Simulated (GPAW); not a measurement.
# K K edge of KBiO3 (Pm-3m): cell size and cost

How large a supercell does the K K edge of KBiO3 (Pm-3m) need, and what does it cost? The absorber has 12 O at 3.03 Å (cuboctahedral, site symmetry m-3m).

The runs were made apart and are set side by side; the one with the holes farthest apart serves as the reference. All curves get a further Gaussian of 1.5 eV full width, so that line shapes and meshes matter less.

## (1) Cost and result by level

| run | hole distance (Å) | k mesh | core time | raw zero (eV) | zero less the added terms (eV) | r.m.s. from the reference after the best shift (%) |
| --- | --- | --- | --- | --- | --- | --- |
| GPAW LDA, 10 atoms | 6.1 | 7×7×7 | 4.7 min | 3608.6 | 3588.9 | 7 |
| GPAW LDA, 20 atoms | 7.4 | 5×5×5 | 21 min | 3608.3 | 3588.6 | - |

Times are from shared hosts. The zero: total-energy differences, less 19.7 eV, the free-atom term for the hole's spin; LDA puts this hole about 11 eV below PBE, itself good to a few eV.

```tsv
E (eV)	GPAW LDA, 10 atoms	GPAW LDA, 20 atoms
-2.0	0.00	0.00
-0.5	0.00	0.00
1.0	0.00	0.00
2.5	0.02	0.00
4.0	0.23	0.01
5.5	0.79	0.31
7.0	1.64	1.38
8.5	2.95	2.23
10.0	3.11	3.40
11.5	1.55	2.49
13.0	0.46	0.92
14.5	0.39	0.42
16.0	0.59	0.61
17.5	0.74	0.68
19.0	0.73	0.71
20.5	0.89	0.82
22.0	1.38	1.06
23.5	1.46	1.46
25.0	1.18	1.51
26.5	1.26	1.34
28.0	1.41	1.36
29.5	1.35	1.40
31.0	1.39	1.36
```

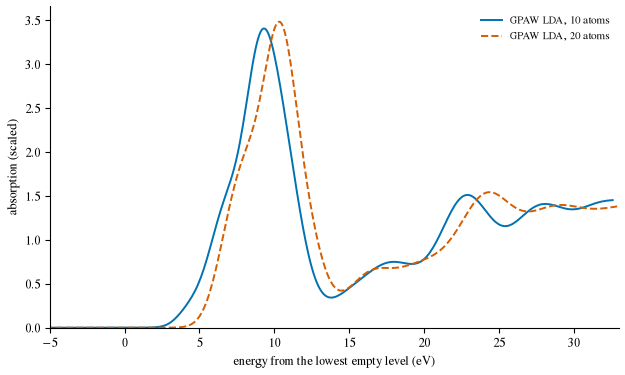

The spectra after the common broadening.

## (2) Reading

The smallest cell differs from the reference by 7 % r.m.s. after a shift of 0.8 eV at 0.23 of its cost, so it already gives the shape. Its highest intensity below 24 eV lies at 9.3 eV against 10.3 eV. Whether the reference itself is converged wasn't tested.

 Lifetime broadening is put in by hand, and intensities beyond about 20 eV depend on it. No gap over 0.35 eV is found on the unit cell's mesh (right for a metal, a fault of the functional for a small-gap or correlated insulator) in KBiO3 (Pm-3m) and KBiO3 (Pm-3m). Some cells keep the holes under 6.5 Å apart, so shapes are probably not fully converged. The structures are entries of the Materials Project (computed), used as given.

Wall times in the study that this comes from, which may hold more runs than are used here (GPAW, LDA, KBiO3, cutoff 500 eV), on shared hosts:

| run | atoms | k-mesh | spectrum's k-mesh | empty bands | core hole | hardware | wall time |
| --- | --- | --- | --- | --- | --- | --- | --- |
| SCF | 5 | 6×6×6 | – | – | – | 4 MPI ranks of Arm Neoverse V2 | 7.9 s |
| SCF | 20 | 4×4×4 | – | – | – | 4 MPI ranks of Arm Neoverse V2 | 60 s |
| core-level spectrum | 20 | 4×4×4 | 5×5×5 | 189 | XCH | 4 MPI ranks of Arm Neoverse V2 | 5.1 min |
| SCF | 5 | 6×6×6 | – | – | – | 2 MPI ranks of Arm Neoverse V2 | 11 s |
| SCF | 10 | 5×5×5 | – | – | – | 2 MPI ranks of Arm Neoverse V2 | 22 s |
| core-level spectrum | 10 | 5×5×5 | 7×7×7 | 96 | XCH | 2 MPI ranks of Arm Neoverse V2 | 2.3 min |

[Logs are printed without paths, hosts, clocks, repeated set-up lines and the standing remarks that a program may print on its own settings, such as how far it seeks lower states.]

[Hosts, paths, dates, database ids (printed as entryN), source tags and the programs' standing remarks are cut or masked in the printed files.]
